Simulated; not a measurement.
# Lattice vibrations of Sr₃SnO along high-symmetry lines

Sr₃SnO in the cubic space group Pm3̄m; a = 5.025 Å. The plot shows phonons computed with LDA by density-functional perturbation theory on 2 × 2 × 2 wavevectors, at the computed lattice constants.

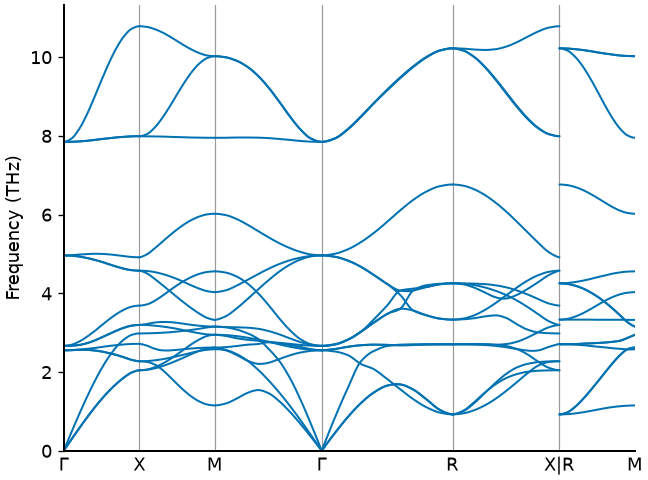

15 branches are drawn, three for each of the five atoms of the primitive cell. A gap from 6.76 to 7.85 THz parts the lower 12 branches from the upper 3 on these lines. The slopes of the acoustic branches next to Γ give speeds of sound towards X of 2.8 km/s for the two transverse waves and 4.6 km/s for the longitudinal one. Along Γ–X, for example, the two lowest branches coincide: they are the transverse acoustic pair, which reaches 2.04 THz at X. The zero-point energy comes to 27 meV per atom.

The run (DFPT phonons, LDA, Sr3SnO, 5 atoms, k-mesh 8×8×8, cutoff 420 eV, q-mesh 2×2×2) took 9.7 min on 4 threads of Intel Xeon at 2.50GHz (Skylake/Cascade Lake), shared host.
